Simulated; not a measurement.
# Run report: BePd, single-point calculation

- system: BePd (P1, 2 atoms in the cell)
- method: DFT PBE, scalar-relativistic, plane waves, PAW, no spin polarisation

The structure derives from an entry of the Crystallography Open Database. Figures and captions count atoms from 1; the log counts them from 0 in places.

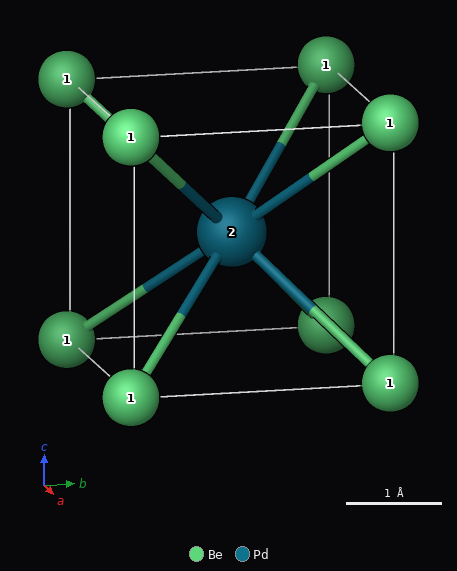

The input geometry (ball-and-stick view of the cell of the calculation, seen slightly off an axis; atoms are numbered from 1 in the order of the input). Near neighbours in the crystal (not all of them lie inside the picture): Be has 8 Pd at 2.34 to 2.53 Å; Pd has 8 Be at 2.34 to 2.53 Å.

The input:
```yaml
crystal:
  lattice:
    - [2.813, 0.0, 0.0]
    - [0.0, 2.813, 0.0]
    - [0.0, 0.0, 2.813]
  atoms:
    - { symbol: Be, position: [0.0278604432, -0.0197400456, 0.0098931524] }
    - { symbol: Pd, position: [0.5, 0.5, 0.5] }
basis:
  ecutwfc: 500
  fft_grid_basis: typed
kpoints:
  mp_grid: { grid: [12, 12, 12] }
hamiltonian:
  xc: pbe
  pseudopotentials: { kind: paw }
scf:
  occupations: { method: gaussian, width: 0.05 }
output:
  forces: true
  stress: true
  eigenvalues: true
  bader: true
  write_density: true
  volumetric_format: npy
```

Run as:
```bash
dft run input.yaml --threads 1 --pin off --max-ram 2560MiB --backend cpu --events-out ev --progress --plain --runs-dir out
```

What the program printed:
```
Engine: dft, aarch64-unknown-linux-gnu
Pseudopotentials: kind: paw
Pseudopotential: Be, paw, valence charge 2, recommended cutoff 420 eV (normal), Be.paw
Pseudopotential: Pd, paw, valence charge 18, recommended cutoff 420 eV (normal), Pd.paw
Functional definition: PBE
  parameter kappa = 0.804
  parameter beta = 0.06672455060314922
  exchange = pbe_x(kappa = kappa, mu = beta*pi^2/3)
  correlation = pbe_c(beta = beta)
Crystal: 2 atoms, lattice volume = 22.259 Å³
Basis set: ecut = 500 eV, 587 PW (Γ), exchange–correlation on 48×48×48 points (8 copies of the dense FFT grid, shifted against one another)
Bands: 14, of which v1, the nominal top of the filled ones, is band 10 counted from 1 (9 counted from 0)
Symmetry: 1 space group operations
Space group: P1 (ITA 1), of the structure as read, at distance tolerance 2.8e-5 Å
k-points: 868 of 1728 (time reversal used)
Non-local potential: Be, projectors of the file, l = 0: 2, l = 1: 2, l = 2: 1
Non-local potential: Pd, projectors of the file, l = 0: 2, l = 1: 2, l = 2: 2, l = 3: 1
PAW form: soft (Blöchl's): semilocal exchange-correlation on the pseudo side does not see the compensation charge
PAW one-centre angular grid: Be, 110 points (default); XC on 64 Gauss nodes
PAW one-centre angular grid: Pd, 590 points (default); XC on 64 Gauss nodes
Initial density: superposition of atomic densities (neutral atoms: chi_scale 0, normalization atom), corrected by the library's trained network
Initial wavefunctions: pseudopotential atomic-orbital guess
Functional: x = pbe(κ = 0.804, μ = 0.2195149727645171), c = pbe(β = 0.06672455060314922)
SCF iter   1: F=—  HF=-7066.745548 eV  |F-HF|=—  |Δ(HF+E_count)|=         —  Δρ=2.79e-3  dr2=3.51e-4  ethr=1.77e-3  ⟨swp⟩=5.6  Hψ=69617  notcnv=0
preconditioner: auto → none  [metal: Δε(μ)=0.014 eV  Ē_g=10.790 eV  σ=0.050 eV  W_gap=0.15  n_scr=6 (ndim 8)  ℏωp=27.3 eV  f_vac=0.000  D(μ)=1.28/eV (n_scr^D=18)  sad-step TF]
SCF iter   2: F=—  HF=-7066.745474 eV  |F-HF|=—  |Δ(HF+E_count)|=   7.42e-5  Δρ=1.53e-3  dr2=1.95e-4  ethr=1.76e-6  ⟨swp⟩=2.2  Hψ=23325  notcnv=0
SCF iter   3: F=—  HF=-7066.745493 eV  |F-HF|=—  |Δ(HF+E_count)|=   1.90e-5  Δρ=4.70e-4  dr2=4.42e-5  ethr=9.77e-7  ⟨swp⟩=2.0  Hψ=16988  notcnv=0
SCF iter   4: F=—  HF=-7066.745475 eV  |F-HF|=—  |Δ(HF+E_count)|=   1.78e-5  Δρ=8.26e-5  dr2=1.09e-6  ethr=2.21e-7  ⟨swp⟩=2.3  Hψ=17096  notcnv=0
iter 5 did not close the SCF: its close was put off for the readings that it lacked (scf_convergence_deferred on its scf_iter line)
SCF iter   5: F=-7066.745475 eV  HF=-7066.745475 eV  |F-HF|=1.33e-9  |Δ(HF+E_count)|=   1.40e-7  Δρ=1.52e-5  dr2=1.67e-8  ethr=5.45e-9  ⟨swp⟩=2.2  Hψ=18410  notcnv=0
SCF iter   6: F=-7066.745475 eV  HF=-7066.745475 eV  |F-HF|=3.23e-9  |Δ(HF+E_count)|=   5.22e-9  Δρ=4.49e-6  dr2=4.04e-9  ethr=8.37e-11  ⟨swp⟩=2.1  Hψ=38632  notcnv=0
SCF 1 converged in 6 iterations: F = -7066.745475 eV  dr2 = 4.04e-9
  greatest PAW one-centre occupation: 0.999 electrons in one spin orbital (limit 2), on the Pd atom at site 1 (counted from 0), in its partial waves of l = 0
SCF converged after 6 iterations
Free energy (F): -7066.745475 eV
Harris-Foulkes:  -7066.745475 eV  (|F-HF|=3.23e-9)
Internal energy: -7066.743896 eV  (E = F + TS)
E sigma→0 (E₀):  -7066.744686 eV
Entropy (-TS):   -0.001579 eV (-0.790 meV/atom)
Fermi energy:    16.939041 eV
--- Per-component energies (eV) ---
  E_band       = -189.825912
  E_kinetic    = 534.646944
  E_local      = -2206.292374  (includes V_loc(G=0)·N_el)
  E_nonlocal   = 219.729010
  E_hartree    = 913.120193
  E_xc         = -189.512037
  E_vxc        = -233.935637  (∫ρ·V_xc dr)
  E_paw        = -3809.201288  (= ΣΔE_a)
  E_vpaw       = -330.215911  (= ΣTr[D̂ρ^β])
  E_aug_tail   = 0.000107  (compensation charges beyond the density's cutoff)
  E_ewald      = -2529.234450
  E_smearing   = -0.001579  (= −TS)
  E_closure    = 0.000000  (closes the sum)
  Σ components = -7066.745475   (vs F -7066.745475, Δ=0.00e0)
--- Forces (eV/Å), atoms counted from 1 ---
  atom   1  Be    -0.33520795     0.24032422    -0.12148365
  atom   2  Pd     0.33532348    -0.24040864     0.12152697
  max |Σ_I F_I| component: 1.16e-4 eV/Å
--- Stress (GPa, compression-positive) ---
        3.536217      -0.506626       0.259668
       -0.506626       3.785956      -0.189216
        0.259668      -0.189216       3.967983
  P = ⅓ Tr σ = 3.7634 GPa (37.634 kbar)
--- Band table (eV; the first three rows and the last of 868) ---
  k-point 0: bands = ["-68.4915", "-34.1328", "-34.1296", "-34.1271", "7.2629", "11.3373", "11.3401", "14.5777", "14.5919", "14.5974", "22.2990", "22.3167", "22.3409", "31.0933"]
  k-point 1: bands = ["-68.4905", "-34.1427", "-34.1307", "-34.1261", "7.3969", "11.3683", "11.4090", "14.4466", "14.4662", "14.6015", "21.7730", "22.5729", "22.6022", "30.8748"]
  k-point 2: bands = ["-68.4880", "-34.1756", "-34.1280", "-34.1233", "7.7814", "11.4537", "11.6002", "14.1167", "14.1365", "14.6274", "20.5892", "23.2620", "23.2881", "30.2974"]
  k-point 867: bands = ["-68.4504", "-34.2731", "-34.2700", "-34.2674", "10.5307", "10.5374", "10.5396", "15.7102", "15.7107", "21.4925", "22.3875", "22.4342", "22.5575", "23.6486"]
--- Bader charges: 2 sites ---
  site symbol  charge [e]  shift [e]
     0     Be      1.4343     0.0002
     1     Pd     -1.4343     0.0002
  estimated error of the sums over rays = 4.3e-4 e
```

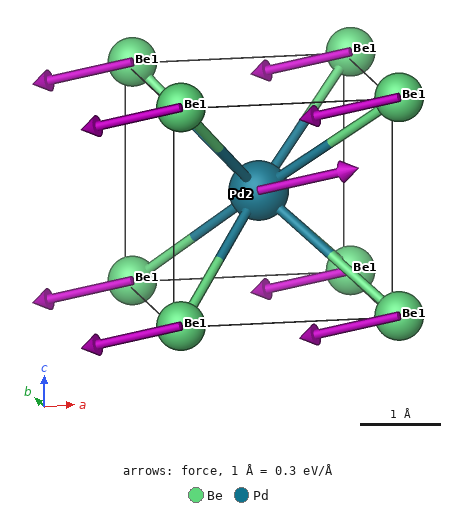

Forces on the atoms as pink arrows (ball-and-stick view of the cell of the calculation, seen slightly off an axis; atoms are numbered from 1 in the order of the input). The largest act on Pd2 (0.43 eV/Å); Be1 (0.43 eV/Å). The geometry is not a stationary point of this energy.

Key numbers:

```csv
quantity,value
outcome,converged
space group (tolerance 0.01 Å),P1 (1)
electrons treated,20
free energy,−7066.7455 eV
Fermi energy,16.939 eV
gap on the k-point mesh,none (metallic)
pressure,3.76 GPa
largest force (length of the vector),0.430 eV/Å
hardware,"1 thread of Arm Neoverse N1, 98 GiB of memory available, shared host"
wall time,75 s
peak memory,0.63 GiB
```
